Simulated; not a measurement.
# [Ni(NH3)4]2+ (NiN4H12 (+2)): a spread of methods and bases

Aim: run [Ni(NH3)4]2+ (NiN4H12 (+2)) under a spread of inputs, and see what each costs and gives.

The runs use an electronic-structure code, Gaussian basis; the settings change from run to run.

## Step 1: The geometry

The geometry comes from an earlier relaxation with PBE0-D4/def2-SVP; it is a stationary point, not always the lowest conformer.

17 atoms, charge 2, spin multiplicity 1.

Atoms are counted from 1 here; the program's logs count them from 0.

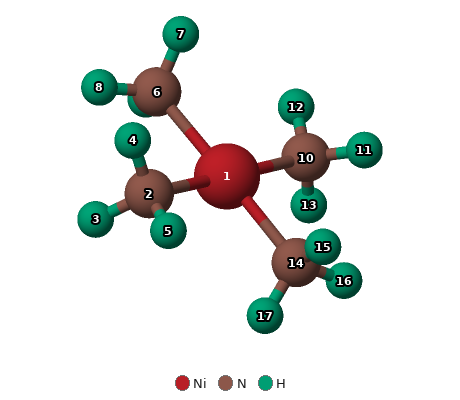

The structure; nickel red, nitrogen brown, hydrogen teal; atoms are numbered from 1 in the order of the file.

## Step 2: r2SCAN0/6-31G*

Set apart from the defaults: coordinates scaled by 1.25, D3(BJ) with three-body dispersion.

The input, in.yaml:

```yaml
crystal:
  periodic: [false, false, false]
  atoms:
    - {symbol: Ni, position_ang: [0.000321, 0.000220, -0.000080]}
    - {symbol: N, position_ang: [2.438658, -0.013032, -0.043899]}
    - {symbol: H, position_ang: [2.958956, 0.396731, 1.057097]}
    - {symbol: H, position_ang: [2.928505, 0.745232, -0.956930]}
    - {symbol: H, position_ang: [2.991450, -1.149953, -0.256679]}
    - {symbol: N, position_ang: [0.014460, 2.438671, 0.032559]}
    - {symbol: H, position_ang: [-0.408878, 2.953931, -1.065726]}
    - {symbol: H, position_ang: [1.153993, 2.992289, 0.228676]}
    - {symbol: H, position_ang: [-0.732508, 2.932751, 0.952694]}
    - {symbol: N, position_ang: [-2.438370, 0.012881, -0.005864]}
    - {symbol: H, position_ang: [-2.942025, -0.737952, -0.917519]}
    - {symbol: H, position_ang: [-2.994700, 1.151338, -0.200416]}
    - {symbol: H, position_ang: [-2.941515, -0.406267, 1.099551]}
    - {symbol: N, position_ang: [-0.014612, -2.438450, 0.017303]}
    - {symbol: H, position_ang: [0.389104, -2.946745, -1.091598]}
    - {symbol: H, position_ang: [-1.150905, -2.992759, 0.229867]}
    - {symbol: H, position_ang: [0.748065, -2.938897, 0.920976]}
basis:
  gaussian: {orbitals: "6-31G*"}
total_charge: 2
hamiltonian: {xc: {name: r2SCAN0}, dispersion: d3bjatm}
scf: {omitted_lower_state_checks: [starts]}
output: {forces: true}
```

Run with:

```sh
$ dft run in.yaml --threads 4 --pin off --events-out ev --progress --plain --max-ram 8704MiB
```

The log of the run:

```text
Functional definition: r2SCAN0
  name "r2SCAN0"
  cite "Bursch, Neugebauer, Ehlert & Grimme, J. Chem. Phys. 156, 134105 (2022) doi:10.1063/5.0086040"
  cite "Furness, Kaplan, Ning, Perdew & Sun, J. Phys. Chem. Lett. 11, 8208 (2020) doi:10.1021/acs.jpclett.0c02405"
  cite "Furness, Kaplan, Ning, Perdew & Sun, J. Phys. Chem. Lett. 11, 9248 (2020) doi:10.1021/acs.jpclett.0c03077"
  parent r2scan
  parameter a = 0.25
  parameter k0 = 0.174
  parameter k1 = 0.065
  parameter a1 = 4.9479
  exchange = (1 - a)*r2scan_x(k0 = k0, k1 = k1, a1 = a1) + a*exact_x
  correlation = r2scan_c
these checks for a lower state are left out or cut short: starts
1267 factors; integrals over basis functions are off by at most 8.6e-4 eV
mean field evaluation 1: about -47094.6353 eV, gradient 1.9e2 eV
mean field evaluation 2: about -46279.3508 eV, gradient 4.4e2 eV
mean field evaluation 4: about -47120.6786 eV, gradient 1.4e2 eV
mean field evaluation 8: about -47159.4533 eV, gradient 3.1e0 eV
mean field evaluation 16: about -47159.7404 eV, gradient 6.8e-3 eV
mean field -47159.74039198 eV, -1733.0884933851 hartree, gradient 6.6e-5 eV, S^2 0.000000; 0 other end points of the search recorded, 0 dependent functions left out
the calculation of the forces begins
reference -47159.74040220 eV, -1733.0884937606 hartree; 33, 33 occupied and 87, 87 virtual orbitals, 1267 factors
Total energy: -47159.85636376 eV, -1733.0927552696 hartree
Atom 0 at     0.000321     0.000220    -0.000080 Å, force    -0.001730    -0.000972     0.001137 eV/Å
Atom 1 at     2.438658    -0.013032    -0.043899 Å, force     3.694193     0.114973    -0.064195 eV/Å
Atom 2 at     2.958956     0.396731     1.057097 Å, force    -1.931716    -1.739559    -4.729849 eV/Å
Atom 3 at     2.928505     0.745232    -0.956930 Å, force    -1.823698    -3.232511     3.924705 eV/Å
Atom 4 at     2.991450    -1.149953    -0.256679 Å, force    -2.147542     4.889986     0.917419 eV/Å
Atom 5 at     0.014460     2.438671     0.032559 Å, force    -0.115375     3.693635     0.047798 eV/Å
Atom 6 at    -0.408878     2.953931    -1.065726 Å, force     1.797827    -1.909763     4.717281 eV/Å
Atom 7 at     1.153993     2.992289     0.228676 Å, force    -4.901550    -2.151191    -0.846654 eV/Å
Atom 8 at    -0.732508     2.932751     0.952694 Å, force     3.183988    -1.841618    -3.956344 eV/Å
Atom 9 at    -2.438370     0.012881    -0.005864 Å, force    -3.694814    -0.115434    -0.007402 eV/Å
Atom 10 at    -2.942025    -0.737952    -0.917519 Å, force     1.882940     3.200622     3.922730 eV/Å
Atom 11 at    -2.994700     1.151338    -0.200416 Å, force     2.162624    -4.896884     0.842247 eV/Å
Atom 12 at    -2.941515    -0.406267     1.099551 Å, force     1.858375     1.779798    -4.744180 eV/Å
Atom 13 at    -0.014612    -2.438450     0.017303 Å, force     0.114355    -3.693817     0.021911 eV/Å
Atom 14 at     0.389104    -2.946745    -1.091598 Å, force    -1.713747     1.879441     4.760703 eV/Å
Atom 15 at    -1.150905    -2.992759     0.229867 Å, force     4.887460     2.154253    -0.919233 eV/Å
Atom 16 at     0.748065    -2.938897     0.920976 Å, force    -3.251590     1.869040    -3.888075 eV/Å
Dipole moment:    -0.000172    -0.000102    -0.000081 e Å
Checks for a lower state left out: starts
```

Run time: 4.4 s. Hardware: 4 threads of Intel Xeon Platinum 8375C at 2.90GHz, shared host.

Largest force 5.420 eV/Å.

## Step 3: PBE0/def2-SVPD

The input, in.yaml:

```yaml
crystal:
  periodic: [false, false, false]
  atoms:
    - {symbol: Ni, position_ang: [0.000257, 0.000176, -0.000064]}
    - {symbol: N, position_ang: [1.950926, -0.010426, -0.035119]}
    - {symbol: H, position_ang: [2.367165, 0.317385, 0.845678]}
    - {symbol: H, position_ang: [2.342804, 0.596186, -0.765544]}
    - {symbol: H, position_ang: [2.393160, -0.919962, -0.205343]}
    - {symbol: N, position_ang: [0.011568, 1.950937, 0.026047]}
    - {symbol: H, position_ang: [-0.327102, 2.363144, -0.852581]}
    - {symbol: H, position_ang: [0.923194, 2.393831, 0.182941]}
    - {symbol: H, position_ang: [-0.586007, 2.346201, 0.762155]}
    - {symbol: N, position_ang: [-1.950696, 0.010305, -0.004691]}
    - {symbol: H, position_ang: [-2.353620, -0.590362, -0.734015]}
    - {symbol: H, position_ang: [-2.395760, 0.921070, -0.160333]}
    - {symbol: H, position_ang: [-2.353212, -0.325014, 0.879640]}
    - {symbol: N, position_ang: [-0.011689, -1.950760, 0.013843]}
    - {symbol: H, position_ang: [0.311283, -2.357396, -0.873278]}
    - {symbol: H, position_ang: [-0.920724, -2.394207, 0.183894]}
    - {symbol: H, position_ang: [0.598452, -2.351118, 0.736781]}
basis:
  gaussian: {orbitals: def2-SVPD}
total_charge: 2
hamiltonian: {xc: {name: PBE0}}
output: {forces: true}
```

Same command.

The log of the run:

```text
Functional definition: PBE0
  name "PBE0"
  cite "Adamo & Barone, J. Chem. Phys. 110, 6158 (1999) doi:10.1063/1.478522"
  cite "Perdew, Burke & Ernzerhof, Phys. Rev. Lett. 77, 3865 (1996) doi:10.1103/PhysRevLett.77.3865"
  parent pbe
  parameter a = 0.25
  parameter kappa = 0.804
  parameter beta = 0.06672455060314922
  exchange = (1 - a)*pbe_x(kappa = kappa, mu = beta*pi^2/3) + a*exact_x
  correlation = pbe_c(beta = beta)
2078 factors; integrals over basis functions are off by at most 9.7e-4 eV
mean field evaluation 1: about -47113.9801 eV, gradient 1.7e2 eV
mean field evaluation 2: about -46281.9715 eV, gradient 4.5e2 eV
mean field evaluation 4: about -47132.9104 eV, gradient 1.4e2 eV
mean field evaluation 8: about -47164.2740 eV, gradient 1.6e0 eV
mean field evaluation 16: about -47164.4226 eV, gradient 2.7e-3 eV
mean field -47164.42259486 eV, -1733.2605611672 hartree, gradient 6.8e-5 eV, S^2 0.000000; 0 other end points of the search recorded, 0 dependent functions left out
the calculation of the forces begins
reference -47164.42264208 eV, -1733.2605629027 hartree; 33, 33 occupied and 177, 177 virtual orbitals, 2078 factors
Total energy: -47164.42264208 eV, -1733.2605629027 hartree
Atom 0 at     0.000257     0.000176    -0.000064 Å, force    -0.002442    -0.002141     0.001661 eV/Å
Atom 1 at     1.950926    -0.010426    -0.035119 Å, force     0.237981     0.003005     0.010279 eV/Å
Atom 2 at     2.367165     0.317385     0.845678 Å, force    -0.092693    -0.042321    -0.075881 eV/Å
Atom 3 at     2.342804     0.596186    -0.765544 Å, force    -0.087969    -0.064603     0.051431 eV/Å
Atom 4 at     2.393160    -0.919962    -0.205343 Å, force    -0.096246     0.102445     0.017013 eV/Å
Atom 5 at     0.011568     1.950937     0.026047 Å, force    -0.007385     0.239603    -0.012071 eV/Å
Atom 6 at    -0.327102     2.363144    -0.852581 Å, force     0.043712    -0.092341     0.077532 eV/Å
Atom 7 at     0.923194     2.393831     0.182941 Å, force    -0.103995    -0.096464    -0.015212 eV/Å
Atom 8 at    -0.586007     2.346201     0.762155 Å, force     0.065093    -0.088840    -0.053617 eV/Å
Atom 9 at    -1.950696     0.010305    -0.004691 Å, force    -0.238523    -0.000757     0.014208 eV/Å
Atom 10 at    -2.353620    -0.590362    -0.734015 Å, force     0.088695     0.064385     0.050070 eV/Å
Atom 11 at    -2.395760     0.921070    -0.160333 Å, force     0.096047    -0.102981     0.014329 eV/Å
Atom 12 at    -2.353212    -0.325014     0.879640 Å, force     0.091712     0.043126    -0.076402 eV/Å
Atom 13 at    -0.011689    -1.950760     0.013843 Å, force     0.009138    -0.240359    -0.013811 eV/Å
Atom 14 at     0.311283    -2.357396    -0.873278 Å, force    -0.042400     0.091798     0.079956 eV/Å
Atom 15 at    -0.920724    -2.394207     0.183894 Å, force     0.105289     0.097224    -0.016965 eV/Å
Atom 16 at     0.598452    -2.351118     0.736781 Å, force    -0.066014     0.089221    -0.052521 eV/Å
Dipole moment:    -0.000263    -0.000166    -0.000026 e Å
```

It took 5.5 s on 4 threads of Intel Xeon Platinum 8375C at 2.90GHz, shared host; peak memory 0.76 GiB.

Largest force 0.241 eV/Å.

## Step 4: B97/aug-cc-pVDZ

This run has charge +3, multiplicity 2, the search for lower states set to light.

in.yaml, as its differences from that of step 3:

```diff
@@ -21,5 +21,6 @@
 basis:
-  gaussian: {orbitals: def2-SVPD}
-total_charge: 2
-hamiltonian: {xc: {name: PBE0}}
-output: {forces: true}
+  gaussian: {orbitals: aug-cc-pVDZ}
+total_charge: 3
+magnetization: {spin_polarized: true, initial_magnetization: 1}
+hamiltonian: {xc: {name: B97}}
+scf: {lower_state_search: light}
```

Launched as before.

The log of the run:

```text
Functional definition: B97
  name "B97"
  cite "Becke, J. Chem. Phys. 107, 8554 (1997) doi:10.1063/1.475007"
  parameter cx = 0.1943
  parameter cx0 = 0.8094
  parameter cx1 = 0.5073
  parameter cx2 = 0.7481
  parameter css0 = 0.1737
  parameter css1 = 2.3487
  parameter css2 = -2.4868
  parameter cos0 = 0.9454
  parameter cos1 = 0.7471
  parameter cos2 = -4.5961
  exchange = spin_sum(e_x_unif_s*poly(b97_u_x, cx0, cx1, cx2)) + cx*exact_x
  correlation = spin_sum(e_c_pw_same_spin*poly(b97_u_same, css0, css1, css2))
      + integral(e_c_pw_opposite_spin*poly(b97_u_opposite, cos0, cos1, cos2))
2410 factors; their error is unknown
mean field evaluation 1: about -47079.8704 eV, gradient 1.8e2 eV
mean field evaluation 2: about -46186.6341 eV, gradient 4.3e2 eV
mean field evaluation 4: about -47151.2487 eV, gradient 6.0e1 eV
mean field evaluation 8: about -47166.3359 eV, gradient 5.0e0 eV
mean field evaluation 16: about -47166.4654 eV, gradient 1.1e-1 eV
mean field evaluation 32: about -47166.4654 eV, gradient 6.0e-5 eV
mean field -47166.46542354 eV, -1733.3356337367 hartree, gradient 1.4e-5 eV, S^2 0.766856; 6 other end points of the search recorded, 0 dependent functions left out
reference -47166.46546202 eV, -1733.3356351507 hartree; 33, 32 occupied and 226, 227 virtual orbitals, 2410 factors
Total energy: -47166.46546202 eV, -1733.3356351507 hartree
```

Wall time 73 s (4 threads of Intel Xeon Platinum 8375C at 2.90GHz, shared host); peak memory 2.2 GiB.

⟨S²⟩ 0.767.

## Step 5: r2SCAN50/def2-TZVP

Options: atoms shaken by 0.03 Å, D3(BJ) with three-body dispersion, relativity set to none.

The input, in.yaml:

```yaml
crystal:
  periodic: [false, false, false]
  atoms:
    - {symbol: Ni, position_ang: [-0.018166, -0.001982, -0.014456]}
    - {symbol: N, position_ang: [1.894628, -0.022849, -0.053102]}
    - {symbol: H, position_ang: [2.319325, 0.316486, 0.860062]}
    - {symbol: H, position_ang: [2.350617, 0.650891, -0.704951]}
    - {symbol: H, position_ang: [2.385857, -0.905062, -0.232832]}
    - {symbol: N, position_ang: [0.043750, 1.991654, 0.033435]}
    - {symbol: H, position_ang: [-0.341957, 2.387850, -0.819909]}
    - {symbol: H, position_ang: [0.962348, 2.431575, 0.160930]}
    - {symbol: H, position_ang: [-0.597972, 2.362196, 0.729507]}
    - {symbol: N, position_ang: [-1.924065, -0.003913, 0.038629]}
    - {symbol: H, position_ang: [-2.409007, -0.600374, -0.714667]}
    - {symbol: H, position_ang: [-2.403212, 0.908039, -0.131433]}
    - {symbol: H, position_ang: [-2.382144, -0.342377, 0.895024]}
    - {symbol: N, position_ang: [-0.018478, -1.984626, -0.009015]}
    - {symbol: H, position_ang: [0.367710, -2.380964, -0.889744]}
    - {symbol: H, position_ang: [-0.920503, -2.367879, 0.186172]}
    - {symbol: H, position_ang: [0.578347, -2.365794, 0.715828]}
basis:
  gaussian: {orbitals: def2-TZVP}
total_charge: 2
hamiltonian: {xc: {name: r2SCAN50}, dispersion: d3bjatm, pseudopotentials: {relativity: none}}
```

The command is unchanged.

The log of the run:

```text
Functional definition: r2SCAN50
  name "r2SCAN50"
  cite "Bursch, Neugebauer, Ehlert & Grimme, J. Chem. Phys. 156, 134105 (2022) doi:10.1063/5.0086040"
  cite "Furness, Kaplan, Ning, Perdew & Sun, J. Phys. Chem. Lett. 11, 8208 (2020) doi:10.1021/acs.jpclett.0c02405"
  cite "Furness, Kaplan, Ning, Perdew & Sun, J. Phys. Chem. Lett. 11, 9248 (2020) doi:10.1021/acs.jpclett.0c03077"
  parent r2scan
  parameter a = 0.5
  parameter k0 = 0.174
  parameter k1 = 0.065
  parameter a1 = 4.9479
  exchange = (1 - a)*r2scan_x(k0 = k0, k1 = k1, a1 = a1) + a*exact_x
  correlation = r2scan_c
1770 factors; their error is unknown
mean field evaluation 1: about -47129.8640 eV, gradient 2.0e2 eV
mean field evaluation 2: about -46333.8460 eV, gradient 5.3e2 eV
mean field evaluation 4: about -47138.0867 eV, gradient 1.9e2 eV
mean field evaluation 8: about -47181.0404 eV, gradient 2.3e0 eV
mean field evaluation 16: about -47181.2758 eV, gradient 1.3e-2 eV
mean field -47181.27581104 eV, -1733.8799054385 hartree, gradient 5.1e-5 eV, S^2 0.000000; 0 other end points of the search recorded, 0 dependent functions left out
reference -47181.27581797 eV, -1733.8799056931 hartree; 33, 33 occupied and 208, 208 virtual orbitals, 1770 factors
Total energy: -47181.41162777 eV, -1733.8848966112 hartree
```

It took 6 s on 4 threads of Intel Xeon Platinum 8375C at 2.90GHz, shared host; peak memory 0.61 GiB.

## Step 6: The runs in one table

| level | charge | multiplicity | geometry | functions | energy (eV) | time |
| --- | --- | --- | --- | --- | --- | --- |
| r2SCAN0/6-31G* | 2 | 1 | scaled | 120 | -47159.856 | 4.4 s |
| PBE0/def2-SVPD | 2 | 1 | relaxed | 210 | -47164.423 | 5.5 s |
| B97/aug-cc-pVDZ | 3 | 2 | relaxed | 259 | -47166.465 | 73 s |
| r2SCAN50/def2-TZVP | 2 | 1 | shaken | 241 | -47181.412 | 6 s |

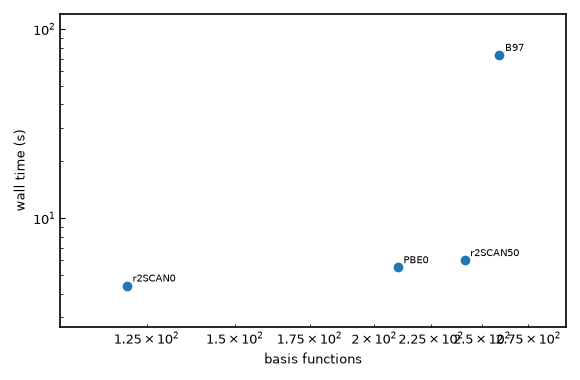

Wall time against the number of basis functions (shared host).

## Step 7: What came out

```
quantity                  value
    runs                      4
quickest  r2SCAN0/6-31G*, 4.4 s
 slowest  B97/aug-cc-pVDZ, 73 s
```

The runs differ in state or geometry as well as level, so their energies can't be set against each other. B97/aug-cc-pVDZ took 17 times as long as r2SCAN0/6-31G*. The jobs differ in tasks and options as well as level. At the PBE0-D4/def2-SVP geometry and in the same state, runs without warnings or point charges leave forces up to 0.24 eV/Å (PBE0/def2-SVPD), against 5.4 eV/Å where the atoms were moved.
